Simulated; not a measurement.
**Field-gradient calculation of Cr**

Cr (1 atom in the cell), computed with DFT, LDA, plane-wave PAW, default files, scalar-relativistic, spin-polarised.

The structure derives from a Materials Project entry. It belongs to a series of runs on one base structure; here: functional LDA. Figures and captions count atoms from 1; the log counts them from 0 in places.

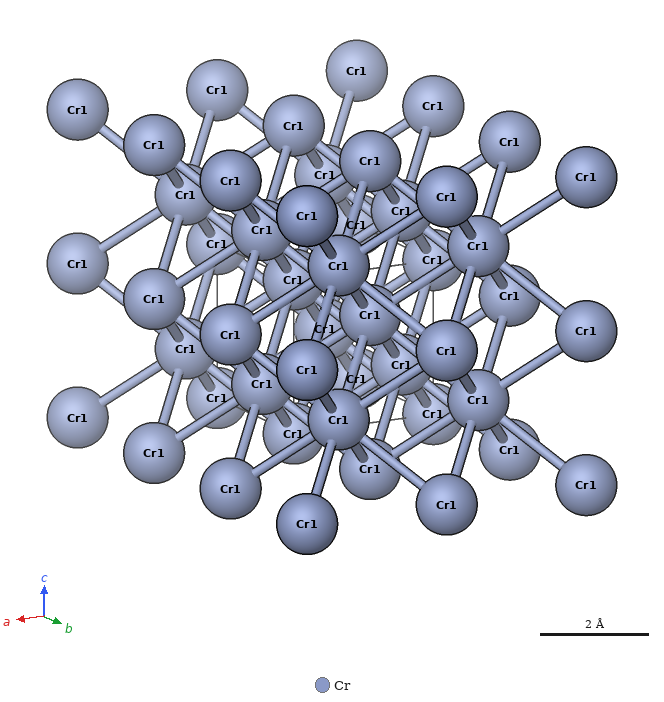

*The input geometry (ball-and-stick view of the cell 2 times as large as that of the calculation, set on its symmetry axes, repeated 2 × 3 × 2, seen at an oblique angle; atoms are numbered from 1 in the order of the input).*

## Input file
```yaml
crystal:
  lattice:
    - [-1.4844496776, 1.4844496776, 1.4844496776]
    - [1.4844496776, -1.4844496776, 1.4844496776]
    - [1.4844496776, 1.4844496776, -1.4844496776]
  atoms:
    - { symbol: Cr, position: [0.0, 0.0, 0.0], spin: 3.0 }
magnetization:
  spin_polarized: true
kpoints:
  mp_grid: { grid: [15, 15, 15] }
scf:
  occupations: { method: fermi_dirac, width: 0.05 }
hamiltonian:
  xc: lda
  pseudopotentials: { kind: paw }
output:
  forces: true
  stress: true
  populations: true
  efg: { quadrupole_moments_barn: { Cr: -0.15 }, contact_densities: true }
  write_density: true
  write_potential: true
  elf: true
  volumetric_format: npy
```

Machine: 1 thread of Intel Xeon @ 2.50GHz (Skylake/Cascade Lake), 64 GiB of memory available, shared host.

Run as:
```bash
dft run input.yaml --threads 1 --pin off --max-ram 3072MiB --backend cpu --events-out ev --progress --plain --runs-dir out
```

## Log
```
Engine: dft, x86_64-unknown-linux-gnu
Pseudopotentials: kind: paw
Pseudopotential: Cr, paw, valence charge 14, recommended cutoff 420 eV (normal), Cr.paw
Functional definition: SPW92
  exchange = slater_x
  correlation = pw_c
Crystal: 1 atoms, lattice volume = 13.084 Å³
Basis set: ecut = 420 eV, 249 PW (Γ)
Bands: 13, of which v1, the nominal top of the filled ones, is band 7 counted from 1 (6 counted from 0)
Symmetry: 48 space group operations
Space group: Im-3m (ITA 229), of the structure as read, at distance tolerance 2.4e-5 Å
Magnetic group: BNS 229.140 (UNI 1642), of the structure as read, at distance tolerance 2.4e-5 Å
k-points: 120 of 3375
Non-local potential: Cr, projectors of the file, l = 0: 3, l = 1: 2, l = 2: 3, l = 3: 1
PAW form: soft (Blöchl's): semilocal exchange-correlation on the pseudo side does not see the compensation charge
PAW frozen core: Cr, regenerated for the run's functional, and the local potential with it (the file was generated under x = pbe(κ = 0.804, μ = 0.2195149727645171), c = pbe(β = 0.06672455060314922))
PAW one-centre angular grid: Cr, 590 points (default); XC on 64 Gauss nodes
Initial density: superposition of atomic densities (chi_scale 0.1, normalization cell)
Starting moments: Σ|m| = 3 μB on 1 of 1 site
Initial wavefunctions: pseudopotential atomic-orbital guess
Functional: x = slater, c = lda
SCF iter   1: F=—  HF=-3326.117643 eV  |F-HF|=—  |Δ(HF+E_count)|=         —  Δρ=3.33e-1 (↑3.33e-1 ↓1.37e-1)  dr2=6.30e0  dr2_m=6.10e0  M=0.124 μB ∫|m|=0.131 μB  β_m=0.30  ethr=3.10e-3  ⟨swp⟩=3.7  Hψ=13973  notcnv=0
Mixer restart at iter 1: flushing history
preconditioner: auto → none  [metal: Δε(μ)=0.008 eV  Ē_g=11.051 eV  σ=0.050 eV  W_gap=0.04  n_scr=0 (ndim 8)  ℏωp=25.1 eV  f_vac=0.000  D(μ)=0.54/eV (n_scr^D=0)]
SCF iter   2: F=—  HF=-3323.306201 eV  |F-HF|=—  |Δ(HF+E_count)|=    2.81e0  Δρ=1.66e-1 (↑1.66e-1 ↓1.43e-1)  dr2=2.18e-1  dr2_m=2.80e0  M=0.177 μB ∫|m|=0.178 μB  β_m=0.43  ethr=3.10e-3  ⟨swp⟩=2.0  Hψ=7960  notcnv=0  defer=208
SCF iter   3: F=—  HF=-3322.866630 eV  |F-HF|=—  |Δ(HF+E_count)|=   4.40e-1  Δρ=8.08e-2 (↑8.08e-2 ↓5.52e-2)  dr2=1.21e-1  dr2_m=5.42e-1  M=0.108 μB ∫|m|=0.108 μB  β_m=0.51  ethr=1.56e-3  ⟨swp⟩=2.3  Hψ=5689  notcnv=0  defer=157
SCF iter   4: F=—  HF=-3322.751351 eV  |F-HF|=—  |Δ(HF+E_count)|=   1.15e-1  Δρ=5.53e-3 (↑3.72e-3 ↓5.53e-3)  dr2=2.60e-3  dr2_m=2.04e-3  M=0.029 μB ∫|m|=0.029 μB  β_m=0.75  ethr=8.62e-4  ⟨swp⟩=2.1  Hψ=4810  notcnv=0  defer=156
SCF iter   5: F=—  HF=-3322.751932 eV  |F-HF|=—  |Δ(HF+E_count)|=   5.81e-4  Δρ=7.68e-4 (↑7.68e-4 ↓7.20e-4)  dr2=6.03e-6  dr2_m=6.12e-5  M=0.002 μB ∫|m|=0.002 μB  β_m=0.82  ethr=1.85e-5  ⟨swp⟩=1.7  Hψ=4081  notcnv=0  defer=142
SCF iter   6: F=—  HF=-3322.751912 eV  |F-HF|=—  |Δ(HF+E_count)|=   1.96e-5  Δρ=1.12e-4 (↑8.75e-5 ↓1.12e-4)  dr2=1.11e-6  dr2_m=8.63e-7  M=0.001 μB ∫|m|=0.001 μB  β_m=0.91  ethr=4.31e-8  ⟨swp⟩=2.0  Hψ=4706  notcnv=0  defer=142
SCF iter   7: F=—  HF=-3322.751913 eV  |F-HF|=—  |Δ(HF+E_count)|=   1.17e-6  Δρ=2.44e-5 (↑2.44e-5 ↓1.69e-5)  dr2=1.37e-8  dr2_m=4.88e-8  M=0.000 μB ∫|m|=0.000 μB  β_m=0.95  ethr=7.96e-9  ⟨swp⟩=2.4  Hψ=4400  notcnv=0  defer=142
SCF iter   8: F=—  HF=-3322.751914 eV  |F-HF|=—  |Δ(HF+E_count)|=   1.22e-8  Δρ=8.43e-7 (↑7.47e-7 ↓8.43e-7)  dr2=1.81e-10  dr2_m=3.06e-11  M=0.000 μB ∫|m|=0.000 μB  β_m=0.98  ethr=9.77e-11  ⟨swp⟩=2.6  Hψ=4809  notcnv=0  defer=142
SCF iter   9: F=-3322.751914 eV  HF=-3322.751914 eV  |F-HF|=0.00e0  |Δ(HF+E_count)|=  9.64e-11  Δρ=6.59e-8 (↑2.96e-8 ↓6.59e-8)  dr2=2.39e-13  dr2_m=2.52e-13  M=-0.000 μB ∫|m|=0.000 μB  ethr=1.29e-12  ⟨swp⟩=5.2  Hψ=13001  notcnv=0
SCF 1 converged in 9 iterations: F = -3322.751914 eV  dr2 = 2.39e-13
  greatest PAW one-centre occupation: 1.000 electrons in one spin orbital (limit 2), on the Cr atom at site 0 (counted from 0), in its partial waves of l = 0
WARN: the starting moments were not kept: the SCF closed with an absolute magnetisation of 4.9e-7 μB, where they sum to 3 μB in size (1 site). That is at most 0.1 of that sum. Measured as dr2_m measures the in/out step, that magnetisation stands 2.3e-13 eV from none, at or under the dr2_threshold of 1.0e-7 eV: it is no larger than a step whose dr2_m would equal this threshold. The system may hold no moment; this SCF shows only that its start led to no more than that. To try another start: raise the starting moments (crystal.atoms[].spin, magnetization.per_species, magnetization.initial_magnetization, or on a non-collinear deck that types none of these the spinor_matrix: blocks that start its atoms; where the total moment is fixed, keep their sum and leave initial_magnetization as it is; typed ones take the place of any that the run laid by itself, positive ones on a crystal's lanthanoids without a Hubbard term where scf.initial_density.shell_occupations: [] is typed) or, if the notice of its spin-set hold's release reads "site moments contracting" or "site moments show no strong build", lengthen the hold (scf.mixing.spin_hold: { on: { confirm: 4 } }). Each may lead to a state that holds a moment. A second SCF, from the converged charge density, with the starting moments and any scf.initial_density.shell_occupations laid on it anew, would have followed, and was not run: the deck does not ask for one (magnetization.retry_lost_moments is false, the default). To let it run, set magnetization.retry_lost_moments: true and run the deck again, where that key's refused combinations let it; where memory then withholds it, that run's warning says so.
SCF converged after 9 iterations
Magnetization: -0.0000 μB (7.0000 up, 7.0000 down)
Absolute magnetization: 0.0000 μB (∫|ρ↑−ρ↓|, with the PAW one-centre terms)
Spin contamination: 0.0000 ħ² per cell (⟨S²⟩ above its minimum at these occupations)
Per-site moments (μB) at R_I (Å): [(-4.525344974556464e-7, 1.0605961834390063)]
Free energy (F): -3322.751914 eV
Harris-Foulkes:  -3322.751914 eV  (|F-HF|=0.00e0)
Internal energy: -3322.742316 eV  (E = F + TS)
E sigma→0 (E₀):  -3322.747115 eV
Entropy (-TS):   -0.009598 eV (-9.598 meV/atom)
Fermi energy:    16.418041 eV
--- Per-component energies (eV) ---
  E_band       = -181.790675
  E_kinetic    = 340.240030
  E_local      = -1287.132280  (includes V_loc(G=0)·N_el)
  E_nonlocal   = 82.210824
  E_hartree    = 549.047697
  E_xc         = -137.854363
  E_vxc        = -176.790810  (∫ρ·V_xc dr)
  E_paw        = -1139.833887  (= ΣΔE_a)
  E_vpaw       = -238.414145  (= ΣTr[D̂ρ^β])
  E_aug_tail   = 0.000290  (compensation charges beyond the density's cutoff)
  E_ewald      = -1729.785753
  E_core_change = 0.365125  (= ΣΔE_core)
  E_smearing   = -0.009598  (= −TS)
  E_closure    = 0.000000  (closes the sum)
  Σ components = -3322.751914   (vs F -3322.751914, Δ=0.00e0)
--- Forces (eV/Å), atoms counted from 1 ---
  atom   1  Cr     0.00000000    -0.00000000     0.00000000
  max |Σ_I F_I| component: 2.30e-31 eV/Å
--- Stress (GPa, compression-positive) ---
      -37.779597       0.000000       0.000000
       -0.000000     -37.779597       0.000000
       -0.000000      -0.000000     -37.779597
  P = ⅓ Tr σ = -37.7796 GPa (-377.796 kbar)
--- PAW observables at the nuclei: V_zz in 10²¹ V/m², potentials from the cell's mean, atoms counted from 1 ---
  atom   1  Cr V_zz =    +0.000000   η = 0.0000   by run symmetry: forbidden   C_q = -0.0000 MHz
            electrostatic potential = -2864.062964 V   contact ρ = 75872.548898 e/Å³   contact ρ_s (e/Å³): all electrons +0.000000, valence -0.000001
--- Band table (eV; the first three rows and the last of 240) ---
  k-point 0 ↑: bands = ["-54.7769", "-26.0641", "-26.0641", "-26.0641", "9.0624", "15.6594", "15.6594", "15.6594", "17.3566", "17.3566", "37.8185", "37.8185", "37.8185"]
  k-point 1 ↑: bands = ["-54.7713", "-26.0923", "-26.0730", "-26.0641", "9.2375", "15.5968", "15.6495", "15.7724", "17.2893", "17.3615", "37.2298", "37.7177", "37.8827"]
  k-point 2 ↑: bands = ["-54.7553", "-26.1718", "-26.0983", "-26.0644", "9.7446", "15.4235", "15.5943", "16.1002", "17.1492", "17.3779", "35.6911", "37.2265", "38.0497"]
  k-point 119 ↓: bands = ["-54.5548", "-26.5072", "-26.5022", "-26.5022", "12.8186", "12.8191", "18.4095", "18.4095", "18.4845", "25.4689", "26.1430", "26.1430", "32.1861"]
--- Löwdin populations: 1 site ---
  site symbol       q [e]    m [muB]
     0     Cr     13.8978    -0.0000
  spilling = 0.007300 (of n_electrons = 14.000000)
```

## File rho_z.tsv
```
# z_ang	rho[e/angstrom^3]	rho_spin[e/angstrom^3]
# format = dft-planar-average/11
# lattice	-1.484449678	1.484449678	1.484449678
# lattice	1.484449678	-1.484449678	1.484449678
# lattice	1.484449678	1.484449678	-1.484449678
# sites	1
# site	24	0.000000000	0.000000000	0.000000000
0.000000	2.448605e0	-1.765401e-7
0.142841	2.297774e0	-1.663965e-7
0.285682	1.906090e0	-1.403112e-7
0.428524	1.414733e0	-1.079087e-7
0.571365	9.634456e-1	-7.795683e-8
0.714206	6.314248e-1	-5.487008e-8
0.857047	4.302360e-1	-3.928667e-8
0.999889	3.307922e-1	-3.019315e-8
1.142730	2.907917e-1	-2.576494e-8
1.285571	2.802821e-1	-2.444252e-8
1.428412	2.907917e-1	-2.576494e-8
1.571254	3.307922e-1	-3.019315e-8
1.714095	4.302360e-1	-3.928667e-8
1.856936	6.314248e-1	-5.487008e-8
1.999777	9.634456e-1	-7.795683e-8
2.142619	1.414733e0	-1.079087e-7
2.285460	1.906090e0	-1.403112e-7
2.428301	2.297774e0	-1.663965e-7
```

## File v_z.tsv
```
# z_ang	v_es[eV]	v_tot_up[eV]	v_tot_dn[eV]
# format = dft-planar-average/11
# xc	lda
# density_cutoff_ev	1680
# datasets	Cr=:simpson_from_first_knot:soft:shift=-1658495
# lattice	-1.484449678	1.484449678	1.484449678
# lattice	1.484449678	-1.484449678	1.484449678
# lattice	1.484449678	1.484449678	-1.484449678
# sites	1
# site	24	0.000000000	0.000000000	0.000000000
0.000000	1.258394e0	-1.389354e1	-1.389354e1
0.142841	1.561141e0	-1.342885e1	-1.342885e1
0.285682	2.475655e0	-1.205896e1	-1.205896e1
0.428524	4.010687e0	-9.855844e0	-9.855844e0
0.571365	6.125850e0	-6.965187e0	-6.965188e0
0.714206	8.667737e0	-3.647467e0	-3.647467e0
0.857047	1.132800e1	-3.079681e-1	-3.079686e-1
0.999889	1.367212e1	2.545457e0	2.545457e0
1.142730	1.522599e1	4.404346e0	4.404346e0
1.285571	1.573744e1	5.015735e0	5.015734e0
1.428412	1.522599e1	4.404346e0	4.404346e0
1.571254	1.367212e1	2.545457e0	2.545457e0
1.714095	1.132800e1	-3.079681e-1	-3.079686e-1
1.856936	8.667737e0	-3.647467e0	-3.647467e0
1.999777	6.125850e0	-6.965187e0	-6.965188e0
2.142619	4.010687e0	-9.855844e0	-9.855844e0
2.285460	2.475655e0	-1.205896e1	-1.205896e1
2.428301	1.561141e0	-1.342885e1	-1.342885e1
```

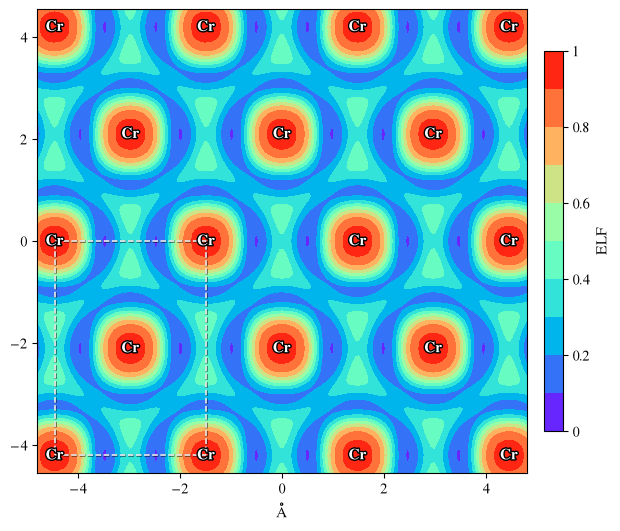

*Electron localisation function on the (011) plane of the conventional cell.*

Atoms in the plane: Cr. Cr–Cr (2.57 Å): the ELF is about 0.30 at the midpoint (no localised pair between them). The strong features right at Cr lie inside the PAW spheres (semicore, d or f shells) and say nothing about bonding. Core electrons are frozen (PAW), so the fields are smoothed inside the atomic spheres.

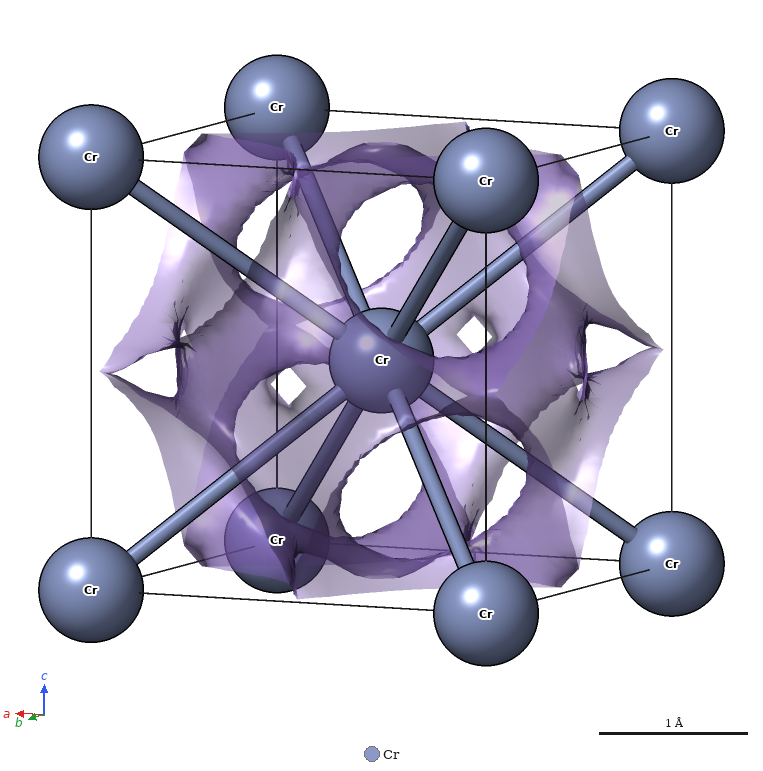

*Isosurface of the ELF at 0.4 (purple), seen at an oblique angle. Only the valence region is drawn (cores and ρ < 0.01 e/Å³ removed). Sticks mark near contacts. The outline is the cell set on symmetry axes.*

Along the contacts the grid gives the following. Cr–Cr (2.57 Å): the ELF is about 0.30 at the midpoint; no shared electron pair.

## Key numbers

| quantity | value |
| --- | --- |
| outcome | converged |
| space group (tolerance 0.01 Å) | Im-3m (229) |
| electrons treated | 14 |
| free energy | −3322.7519 eV |
| Fermi energy | 16.418 eV |
| net moment of the cell | 0.00 μB |
| integrated absolute moment | 0.00 μB |
| pressure | −37.78 GPa |
| field gradient V_zz (10²¹ V/m²) | zero at all sites |
| largest force (length of the vector) | under 0.001 eV/Å |
| wall time | 5.6 s |
| peak memory | 0.41 GiB |

## Remarks

Warnings of the run: some starting moments were not kept. The cell is under a tension of 38 GPa at this level, so it is not at its equilibrium volume.
